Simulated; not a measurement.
Geometry relaxation of V3PtH

The run: geometry relaxation of V3PtH (Pm-3m, 5 atoms in the cell). Method and program: DFT PBE, scalar-relativistic, plane waves, PAW, no spin polarisation.

The structure derives from an entry of the Crystallography Open Database. It belongs to a series of runs on one base structure; here: 1 H put on empty site 2 of 1 host cells, relaxed. Figures and captions count atoms from 1; the log counts them from 0 in places.

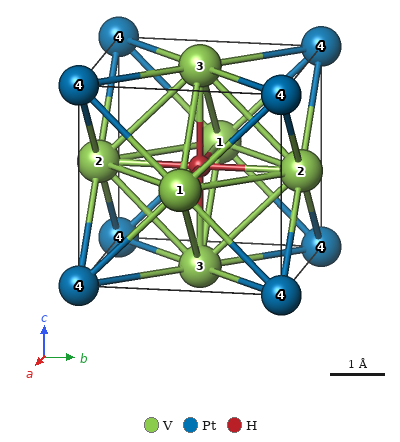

Figure 1. The input geometry (ball-and-stick view of the cell of the calculation, seen slightly off an axis; atoms are numbered from 1 in the order of the input). Near neighbours in the crystal (not all of them lie inside the picture): V has 2 H at 1.91 Å, 4 Pt at 2.71 Å and 8 V at 2.71 Å; Pt has 12 V at 2.71 Å; H has 6 V at 1.91 Å.

## Input file
```yaml
crystal:
  lattice:
    - [3.8292847582, 0.0, 0.0]
    - [0.0, 3.8292847582, 0.0]
    - [0.0, 0.0, 3.8292847582]
  atoms:
    - { symbol: V, position: [0.0, 0.5, 0.5] }
    - { symbol: V, position: [0.5, 0.0, 0.5] }
    - { symbol: V, position: [0.5, 0.5, 0.0] }
    - { symbol: Pt, position: [0.0, 0.0, 0.0] }
    - { symbol: H, position: [0.5, 0.5, 0.5] }
basis:
  ecutwfc: 420
kpoints:
  mp_grid: { grid: [6, 6, 6] }
hamiltonian:
  xc: pbe
scf:
  occupations: { method: gaussian, width: 0.1 }
output:
  forces: true
  stress: true
  eigenvalues: true
relax:
  adjacent_minimum: "off"
  f_tol: 0.0325
  max_steps: 70
  cell: { stress_tol: 0.24 }
```

Command:
```bash
dft run input.yaml --threads 2 --pin off --max-ram 5120MiB --backend cpu --events-out ev --progress --plain --runs-dir out
```

## Log
```
Engine: dft, x86_64-unknown-linux-gnu
Pseudopotentials: kind: paw
Pseudopotential: V, paw, valence charge 13, recommended cutoff 420 eV (normal), V.paw
Pseudopotential: Pt, paw, valence charge 18, recommended cutoff 420 eV (normal), Pt.paw
Pseudopotential: H, paw, valence charge 1, recommended cutoff 420 eV (normal), H.paw
Functional definition: PBE
  parameter kappa = 0.804
  parameter beta = 0.06672455060314922
  exchange = pbe_x(kappa = kappa, mu = beta*pi^2/3)
  correlation = pbe_c(beta = beta)
Crystal: 5 atoms, lattice volume = 56.150 Å³
Basis set: ecut = 420 eV, 1045 PW (Γ), exchange–correlation on 54×54×54 points (8 copies of the dense FFT grid, shifted against one another)
Bands: 35, of which v1, the nominal top of the filled ones, is band 29 counted from 1 (28 counted from 0)
Symmetry: 48 space group operations
Space group: Pm-3m (ITA 221), of the structure as read, at distance tolerance 3.8e-5 Å
k-points: 20 of 216
Non-local potential: V, projectors of the file, l = 0: 3, l = 1: 2, l = 2: 3, l = 3: 1
Non-local potential: Pt, projectors of the file, l = 0: 3, l = 1: 2, l = 2: 2, l = 3: 1
Non-local potential: H, projectors of the file, l = 0: 2, l = 1: 1
PAW form: soft (Blöchl's): semilocal exchange-correlation on the pseudo side does not see the compensation charge
PAW one-centre angular grid: V, 590 points (default); XC on 64 Gauss nodes
PAW one-centre angular grid: Pt, 590 points (default); XC on 64 Gauss nodes
PAW one-centre angular grid: H, 110 points (default); XC on 64 Gauss nodes
Initial density: superposition of atomic densities (neutral atoms: chi_scale 0, normalization atom), corrected by the library's trained network
Initial wavefunctions: pseudopotential atomic-orbital guess
Functional: x = pbe(κ = 0.804, μ = 0.2195149727645171), c = pbe(β = 0.06672455060314922)
SCF iter   1: F=—  HF=-21277.638700 eV  |F-HF|=—  |Δ(HF+E_count)|=         —  Δρ=6.16e-3  dr2=1.08e-2  ethr=1.77e-3  ⟨swp⟩=4.0  Hψ=2194  notcnv=0
preconditioner: auto → Kerker (q_TF=auto, 2.743 Å⁻¹)  [metal: Δε(μ)=0.026 eV  Ē_g=4.387 eV  σ=0.100 eV  W_gap=0.14  n_scr=18 (ndim 8)  ℏωp=25.3 eV  f_vac=0.000  D(μ)=5.36/eV (n_scr^D=80)]
SCF iter   2: F=—  HF=-21277.638834 eV  |F-HF|=—  |Δ(HF+E_count)|=   1.34e-4  Δρ=3.03e-3  dr2=2.56e-3  ethr=1.87e-5  ⟨swp⟩=2.2  Hψ=1073  notcnv=0
SCF iter   3: F=—  HF=-21277.638910 eV  |F-HF|=—  |Δ(HF+E_count)|=   7.52e-5  Δρ=7.89e-4  dr2=3.24e-4  ethr=4.42e-6  ⟨swp⟩=2.0  Hψ=810  notcnv=0
SCF iter   4: F=—  HF=-21277.638860 eV  |F-HF|=—  |Δ(HF+E_count)|=   4.97e-5  Δρ=2.10e-4  dr2=3.39e-5  ethr=5.59e-7  ⟨swp⟩=2.0  Hψ=921  notcnv=0
SCF iter   5: F=—  HF=-21277.638869 eV  |F-HF|=—  |Δ(HF+E_count)|=   8.84e-6  Δρ=3.76e-5  dr2=5.60e-7  ethr=5.84e-8  ⟨swp⟩=2.0  Hψ=904  notcnv=0
SCF iter   6: F=-21277.638869 eV  HF=-21277.638869 eV  |F-HF|=2.37e-8  |Δ(HF+E_count)|=   8.51e-9  Δρ=1.32e-5  dr2=6.32e-8  ethr=1.72e-10  ⟨swp⟩=6.2  Hψ=2644  notcnv=0
SCF 1 converged in 6 iterations: F = -21277.638869 eV  dr2 = 6.32e-8
  greatest PAW one-centre occupation: 1.000 electrons in one spin orbital (limit 2), on the Pt atom at site 3 (counted from 0), in its partial waves of l = 0
relax step   1: F+E_penalty+E_count = -21277.63886874 eV  Δ(F+E_penalty+E_count) = +0.000e0 eV  max|allowed force component| = 4.241e-29 eV/Å  Δτ_max = 0.0000 Å  P = +5.581 GPa  Ω = 56.150 Å³  (6 SCF iters, dr2 threshold 1.00e-7 eV, accepted)
Crystal: 5 atoms, lattice volume = 58.226 Å³
Basis set: ecut = 420 eV, 1141 PW (Γ), exchange–correlation on 54×54×54 points (8 copies of the dense FFT grid, shifted against one another)
Initial density: handed on by an earlier stage of this run
Initial wavefunctions: those handed on with the density
iter 1 solved again at ethr=3.08e-4 eV; its pass at ethr=3.10e-3 eV (dr2=1.78e-1 eV) is discarded
SCF iter   1: F=—  HF=-21277.681434 eV  |F-HF|=—  |Δ(HF+E_count)|=         —  Δρ=1.18e-2  dr2=1.80e-1  ethr=3.08e-4  ⟨swp⟩=1.0  Hψ=3312  notcnv=0
preconditioner: auto → Kerker (q_TF=auto, 2.727 Å⁻¹)  [metal: Δε(μ)=0.034 eV  Ē_g=4.300 eV  σ=0.100 eV  W_gap=0.19  n_scr=18 (ndim 8)  ℏωp=24.8 eV  f_vac=0.000  D(μ)=6.22/eV (n_scr^D=80)]
SCF iter   2: F=—  HF=-21277.661571 eV  |F-HF|=—  |Δ(HF+E_count)|=   1.99e-2  Δρ=4.94e-3  dr2=3.63e-2  ethr=3.08e-4  ⟨swp⟩=1.6  Hψ=717  notcnv=0
SCF iter   3: F=—  HF=-21277.656326 eV  |F-HF|=—  |Δ(HF+E_count)|=   5.25e-3  Δρ=1.21e-3  dr2=1.28e-3  ethr=6.26e-5  ⟨swp⟩=1.9  Hψ=828  notcnv=0
SCF iter   4: F=—  HF=-21277.655959 eV  |F-HF|=—  |Δ(HF+E_count)|=   3.67e-4  Δρ=2.90e-4  dr2=5.82e-5  ethr=2.20e-6  ⟨swp⟩=2.0  Hψ=1250  notcnv=0
SCF iter   5: F=—  HF=-21277.655906 eV  |F-HF|=—  |Δ(HF+E_count)|=   5.30e-5  Δρ=1.01e-4  dr2=6.89e-6  ethr=1.00e-7  ⟨swp⟩=2.3  Hψ=1132  notcnv=0
SCF iter   6: F=-21277.655904 eV  HF=-21277.655905 eV  |F-HF|=3.21e-7  |Δ(HF+E_count)|=   1.56e-6  Δρ=2.66e-5  dr2=4.88e-7  ethr=8.62e-10  ⟨swp⟩=3.8  Hψ=2552  notcnv=0
SCF 2 converged in 6 iterations: F = -21277.655904 eV  dr2 = 4.88e-7
relax step   2: F+E_penalty+E_count = -21277.65590449 eV  Δ(F+E_penalty+E_count) = -1.704e-2 eV  max|allowed force component| = 8.472e-30 eV/Å  Δτ_max = 0.0000 Å  P = -2.430 GPa  Ω = 58.226 Å³  energy of the carried Pulay correction = -1.690e-3 eV  (6 SCF iters, dr2 threshold 5.00e-7 eV, accepted)
Crystal: 5 atoms, lattice volume = 57.580 Å³
iter 1 solved again at ethr=2.79e-5 eV; its pass at ethr=3.10e-3 eV (dr2=1.62e-2 eV) is discarded
SCF iter   1: F=—  HF=-21277.663881 eV  |F-HF|=—  |Δ(HF+E_count)|=         —  Δρ=3.55e-3  dr2=1.61e-2  ethr=2.79e-5  ⟨swp⟩=1.0  Hψ=2761  notcnv=0
preconditioner: auto → Kerker (q_TF=auto, 2.732 Å⁻¹)  [metal: Δε(μ)=0.043 eV  Ē_g=4.270 eV  σ=0.100 eV  W_gap=0.24  n_scr=18 (ndim 8)  ℏωp=25.0 eV  f_vac=0.000  D(μ)=5.50/eV (n_scr^D=80)]
SCF iter   2: F=—  HF=-21277.662113 eV  |F-HF|=—  |Δ(HF+E_count)|=   1.77e-3  Δρ=1.51e-3  dr2=3.32e-3  ethr=2.77e-5  ⟨swp⟩=1.6  Hψ=718  notcnv=0
SCF iter   3: F=—  HF=-21277.661628 eV  |F-HF|=—  |Δ(HF+E_count)|=   4.85e-4  Δρ=3.62e-4  dr2=1.09e-4  ethr=5.73e-6  ⟨swp⟩=1.9  Hψ=818  notcnv=0
SCF iter   4: F=—  HF=-21277.661576 eV  |F-HF|=—  |Δ(HF+E_count)|=   5.24e-5  Δρ=1.10e-4  dr2=6.70e-6  ethr=1.89e-7  ⟨swp⟩=2.0  Hψ=1176  notcnv=0
SCF iter   5: F=—  HF=-21277.661574 eV  |F-HF|=—  |Δ(HF+E_count)|=   1.57e-6  Δρ=3.49e-5  dr2=8.48e-7  ethr=1.15e-8  ⟨swp⟩=2.0  Hψ=1097  notcnv=0
SCF iter   6: F=-21277.661574 eV  HF=-21277.661574 eV  |F-HF|=4.14e-8  |Δ(HF+E_count)|=   1.05e-7  Δρ=9.44e-6  dr2=5.93e-8  ethr=8.62e-10  ⟨swp⟩=5.5  Hψ=2494  notcnv=0
SCF 3 converged in 6 iterations: F = -21277.661574 eV  dr2 = 5.93e-8
relax step   3: F+E_penalty+E_count = -21277.66157402 eV  Δ(F+E_penalty+E_count) = -5.670e-3 eV  max|allowed force component| = 1.273e-29 eV/Å  Δτ_max = 0.0000 Å  P = -0.103 GPa  Ω = 57.580 Å³  energy of the carried Pulay correction = -1.171e-3 eV  (6 SCF iters, dr2 threshold 5.00e-7 eV, accepted)
Initial wavefunctions: pseudopotential atomic-orbital guess (no wavefunctions were taken with the density)
iter 1 solved again at ethr=3.85e-8 eV; its pass at ethr=3.10e-3 eV (dr2=2.23e-5 eV) is discarded
SCF iter   1: F=—  HF=-21277.662721 eV  |F-HF|=—  |Δ(HF+E_count)|=         —  Δρ=2.32e-4  dr2=9.66e-7  ethr=3.85e-8  ⟨swp⟩=3.0  Hψ=3994  notcnv=0
preconditioner: auto → Kerker (q_TF=auto, 2.732 Å⁻¹)  [metal: Δε(μ)=0.047 eV  Ē_g=4.288 eV  σ=0.100 eV  W_gap=0.26  n_scr=18 (ndim 8)  ℏωp=25.0 eV  f_vac=0.000  D(μ)=5.61/eV (n_scr^D=80)]
SCF iter   2: F=—  HF=-21277.662736 eV  |F-HF|=—  |Δ(HF+E_count)|=   1.52e-5  Δρ=1.18e-4  dr2=2.58e-7  ethr=1.67e-9  ⟨swp⟩=2.1  Hψ=1016  notcnv=0
SCF iter   3: F=—  HF=-21277.662751 eV  |F-HF|=—  |Δ(HF+E_count)|=   1.48e-5  Δρ=8.10e-6  dr2=5.64e-9  ethr=4.45e-10  ⟨swp⟩=2.4  Hψ=1022  notcnv=0
iter 4 did not close the SCF: its close was put off for the readings that it lacked (scf_convergence_deferred on its scf_iter line)
SCF iter   4: F=-21277.662751 eV  HF=-21277.662751 eV  |F-HF|=9.90e-10  |Δ(HF+E_count)|=   4.76e-8  Δρ=1.39e-6  dr2=4.81e-10  ethr=9.73e-12  ⟨swp⟩=2.0  Hψ=1142  notcnv=0
iter 5 did not close the SCF: its close was put off for the readings that it lacked (scf_convergence_deferred on its scf_iter line)
SCF iter   5: F=-21277.662751 eV  HF=-21277.662751 eV  |F-HF|=4.00e-11  |Δ(HF+E_count)|=   1.15e-9  Δρ=3.63e-7  dr2=7.22e-11  ethr=1.00e-12  ⟨swp⟩=2.0  Hψ=955  notcnv=0
SCF iter   6: F=-21277.662751 eV  HF=-21277.662751 eV  |F-HF|=3.64e-12  |Δ(HF+E_count)|=  1.46e-11  Δρ=8.08e-8  dr2=5.83e-12  ethr=1.00e-12  ⟨swp⟩=2.0  Hψ=1751  notcnv=0
SCF 4 converged in 6 iterations: F = -21277.662751 eV  dr2 = 5.83e-12
relax step   4: F+E_penalty+E_count = -21277.66275056 eV  Δ(F+E_penalty+E_count) = -1.177e-3 eV  max|allowed force component| = 1.835e-29 eV/Å  Δτ_max = 0.0000 Å  P = -0.094 GPa  Ω = 57.580 Å³  stress off target by 9.41e-2 GPa  SCF on the basis re-selected at this cell (its energy is not comparable with the rows above)  (6 SCF iters)
```

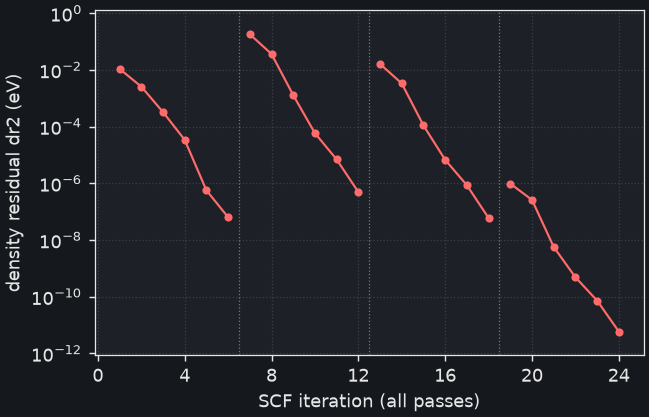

Figure 2. Convergence of the self-consistent field: density residual dr2 against the SCF iteration. The dotted lines part the SCF passes of the relaxation: geometry steps, rejected trials and re-solves on a re-selected basis. The passes take 6, 6, 6 and 6 iterations.

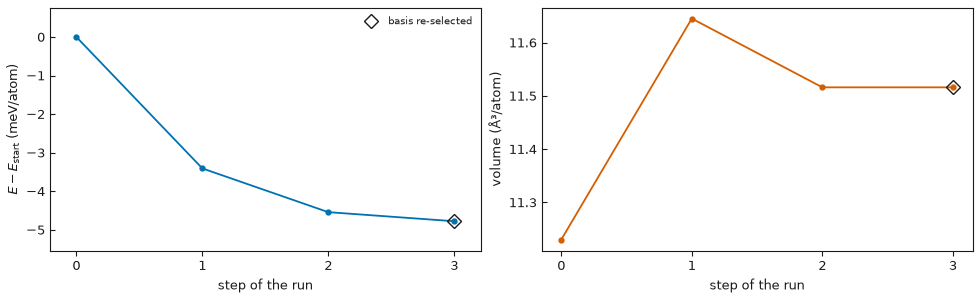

Figure 3. Progress of the relaxation, step by step (the first geometry is step 0 here and step 1 in the log).

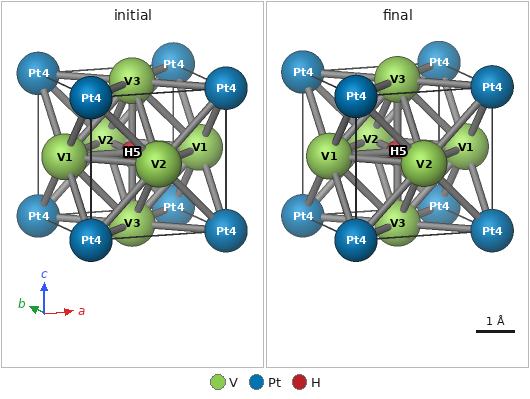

Figure 4. Before (left) and after (right) the relaxation, at one scale (ball-and-stick view of the cell of the calculation, seen slightly off an axis). The energy falls by 4.5 meV per atom in 2 geometry steps. All forces vanish by symmetry, so only the cell relaxes. Pressure: 5.58 GPa at the start and −0.09 GPa at the end. The atoms keep their places relative to the cell (all moves are under 0.005 Å). The drawn cell changes as follows: a = b = c 3.829 → 3.862 Å (+0.8 %); the volume changes by +2.5 %. Among the contacts that change: V1–Pt4 2.708 → 2.731 Å, V1–V2 2.708 → 2.731 Å, V1–H5 1.915 → 1.931 Å. The space group stays Pm-3m (No. 221). A last SCF at the same geometry on a re-selected plane-wave basis shifts the energy by −0.2 meV per atom. (Atoms are counted from 1 in the order of the input.)

```
basis re-selected at this cell: Δ(F+E_penalty+E_count) = -1.177e-3 eV, ΔP = +0.009 GPa vs the last step (what re-selecting the basis moved, of the pressure what is left beyond the Pulay correction that the steps carried, after the strain that the cell walked since its last selection, with what the two solves' SCF thresholds leave and, on support functions, any second-order correction that the steps lacked; it is no measure of the basis error at this ecutwfc). This SCF's stress stands 9.41e-2 GPa from its target on what of the cell is left free (relax.cell.stress_tol is 2.40e-1 GPa) and its largest allowed force component is 1.84e-29 eV/Å (relax.f_tol is 3.25e-2 eV/Å): within both
SCF converged after 6 iterations
Free energy (F): -21277.662751 eV
Harris-Foulkes:  -21277.662751 eV  (|F-HF|=3.64e-12)
Internal energy: -21277.634694 eV  (E = F + TS)
E sigma→0 (E₀):  -21277.648722 eV
Entropy (-TS):   -0.028056 eV (-5.611 meV/atom)
Fermi energy:    18.324458 eV
--- Per-component energies (eV) ---
  E_band       = -601.549810
  E_kinetic    = 1661.105231
  E_local      = -4267.636410  (includes V_loc(G=0)·N_el)
  E_nonlocal   = 60.639761
  E_hartree    = 1819.700225
  E_xc         = -664.381449
  E_vxc        = -813.649138  (∫ρ·V_xc dr)
  E_paw        = -12791.640364  (= ΣΔE_a)
  E_vpaw       = -881.409509  (= ΣTr[D̂ρ^β])
  E_aug_tail   = -0.000162  (compensation charges beyond the density's cutoff)
  E_ewald      = -7095.421526
  E_smearing   = -0.028056  (= −TS)
  E_closure    = -0.000000  (closes the sum)
  Σ components = -21277.662751   (vs F -21277.662751, Δ=0.00e0)
--- Forces (eV/Å), atoms counted from 1 ---
  atom   1  V     -0.00000000    -0.00000000     0.00000000
  atom   2  V     -0.00000000    -0.00000000     0.00000000
  atom   3  V      0.00000000     0.00000000     0.00000000
  atom   4  Pt     0.00000000     0.00000000     0.00000000
  atom   5  H      0.00000000     0.00000000     0.00000000
  max |Σ_I F_I| component: 1.34e-29 eV/Å
--- Stress (GPa, compression-positive) ---
       -0.094090      -0.000000      -0.000000
       -0.000000      -0.094090      -0.000000
       -0.000000      -0.000000      -0.094090
  P = ⅓ Tr σ = -0.0941 GPa (-0.941 kbar)
--- Band table (eV; the first three rows and the last of 20) ---
  k-point 0: bands = ["-80.5814", "-45.8379", "-45.6931", "-45.6931", "-34.7617", "-34.7617", "-34.7617", "-19.8626", "-19.8626", "-19.8626", "-19.5570", "-19.5570", "-19.5570", "-19.3687", "-19.3687", "-19.3687", "8.7631", "11.7296", "12.8884", "12.8884", "13.7164", "13.7164", "13.7164", "17.4567", "17.4567", "17.4567", "19.0405", "19.0405", "20.6099", "20.6099", "20.6966", "20.6966", "20.6966", "20.7827", "20.7827"]
  k-point 1: bands = ["-80.5813", "-45.8294", "-45.7016", "-45.6930", "-34.7619", "-34.7615", "-34.7615", "-19.8445", "-19.8445", "-19.8350", "-19.5635", "-19.5635", "-19.5598", "-19.4070", "-19.3822", "-19.3822", "9.0459", "11.9134", "13.0442", "13.1157", "13.8115", "13.8594", "13.8594", "17.2907", "17.5328", "17.5328", "18.6110", "19.1098", "19.2414", "19.2414", "19.8630", "20.2304", "20.5011", "20.6873", "20.7278"]
  k-point 2: bands = ["-80.5813", "-45.8076", "-45.7236", "-45.6927", "-34.7623", "-34.7611", "-34.7611", "-19.8013", "-19.8013", "-19.7564", "-19.5832", "-19.5832", "-19.5653", "-19.5069", "-19.4094", "-19.4094", "9.7433", "12.1657", "13.3868", "13.8842", "14.0301", "14.2172", "14.2172", "16.9328", "17.0841", "17.4003", "17.4003", "18.4418", "18.4418", "18.9339", "19.3019", "19.3482", "19.9926", "19.9926", "20.1070"]
  k-point 19: bands = ["-80.5812", "-45.7400", "-45.7400", "-45.7400", "-34.7657", "-34.7657", "-34.7657", "-20.0723", "-19.8155", "-19.8155", "-19.8155", "-19.3935", "-19.3935", "-19.3935", "-19.3762", "-19.3762", "12.7501", "13.0719", "13.0719", "13.0719", "13.4785", "15.1656", "15.1656", "16.9167", "16.9167", "16.9167", "18.2021", "18.2021", "18.2021", "18.5110", "18.5110", "18.5110", "20.4222", "20.4222", "20.4222"]
--- Relaxed structure (3 steps of the walk, 3 accepted, 1 SCFs on fresh bases) ---
  F+E_penalty+E_count = -21277.66275056 eV   max|allowed force component| = 1.835e-29 eV/Å   (the final SCF, on the basis selected at the relaxed cell)
  cell:  # Å, volume = 57.5802 Å³
    - [3.861514977275671, -3.1296361596292583e-34, 7.0617431294198645e-34]
    - [-1.8456828633711009e-34, 3.861514977275671, -3.209883240645393e-35]
    - [5.135813185032629e-34, -6.419766481290786e-35, 3.861514977275671]
  atoms:
    - { symbol: V, position: [-6.9155308125159e-36, 0.5, 0.5] }
    - { symbol: V, position: [0.5, 2.2003961676334423e-36, 0.5] }
    - { symbol: V, position: [0.5, 0.5, 3.352984636382407e-36] }
    - { symbol: Pt, position: [6.014416191512558e-35, 1.0478076988526464e-37, -2.933861556832105e-36] }
    - { symbol: H, position: [0.5, 0.5, 0.5] }
```

## Trajectory as extended XYZ (Å, eV, eV/Å), 4 frames, from step=1 to step=4
```
5
Lattice="3.8293 0.0000 0.0000 0.0000 3.8293 0.0000 0.0000 0.0000 3.8293" Properties=species:S:1:pos:R:3:forces:R:3 step=1 energy=-21277.63887 pressure_GPa=5.58
V     0.0000    1.9146    1.9146    0.0000   0.0000   0.0000
V     1.9146    0.0000    1.9146    0.0000   0.0000   0.0000
V     1.9146    1.9146    0.0000    0.0000   0.0000   0.0000
Pt    0.0000    0.0000    0.0000    0.0000   0.0000   0.0000
H     1.9146    1.9146    1.9146    0.0000   0.0000   0.0000
5
Lattice="3.8759 0.0000 0.0000 0.0000 3.8759 0.0000 0.0000 0.0000 3.8759" Properties=species:S:1:pos:R:3:forces:R:3 step=2 energy=-21277.65590 pressure_GPa=-2.43
V     0.0000    1.9379    1.9379    0.0000   0.0000   0.0000
V     1.9379    0.0000    1.9379    0.0000   0.0000   0.0000
V     1.9379    1.9379    0.0000    0.0000   0.0000   0.0000
Pt    0.0000    0.0000    0.0000    0.0000   0.0000   0.0000
H     1.9379    1.9379    1.9379    0.0000   0.0000   0.0000
5
Lattice="3.8615 0.0000 0.0000 0.0000 3.8615 0.0000 0.0000 0.0000 3.8615" Properties=species:S:1:pos:R:3:forces:R:3 step=3 energy=-21277.66157 pressure_GPa=-0.10
V     0.0000    1.9308    1.9308    0.0000   0.0000   0.0000
V     1.9308    0.0000    1.9308    0.0000   0.0000   0.0000
V     1.9308    1.9308    0.0000    0.0000   0.0000   0.0000
Pt    0.0000    0.0000    0.0000    0.0000   0.0000   0.0000
H     1.9308    1.9308    1.9308    0.0000   0.0000   0.0000
5
Lattice="3.8615 0.0000 0.0000 0.0000 3.8615 0.0000 0.0000 0.0000 3.8615" Properties=species:S:1:pos:R:3:forces:R:3 step=4 energy=-21277.66275 pressure_GPa=-0.09
V     0.0000    1.9308    1.9308    0.0000   0.0000   0.0000
V     1.9308    0.0000    1.9308    0.0000   0.0000   0.0000
V     1.9308    1.9308    0.0000    0.0000   0.0000   0.0000
Pt    0.0000    0.0000    0.0000    0.0000   0.0000   0.0000
H     1.9308    1.9308    1.9308    0.0000   0.0000   0.0000
```

## Summary

| quantity | value |
| --- | --- |
| outcome | converged |
| space group (tolerance 0.01 Å) | Pm-3m (221) |
| electrons treated | 58 |
| free energy | −21277.6628 eV |
| Fermi energy | 18.324 eV |
| gap on the k-point mesh | none (metallic) |
| pressure | −0.09 GPa |
| final volume | 57.58 Å³ |
| largest force (length of the vector) at the end | under 0.001 eV/Å |
| final cell | a = 3.862 Å, b = 3.862 Å, c = 3.862 Å, α = 90.00°, β = 90.00°, γ = 90.00° |
| hardware | 2 threads of Intel Xeon (Granite Rapids), 16 GiB of memory available, shared host |
| wall time | 3.5 s (CPU time 6.4 s) |
| peak memory | 0.41 GiB |

## Notes

The run has no spin polarisation, so a magnetic state may lie lower. Spin–orbit coupling is left out, which matters for Pt.
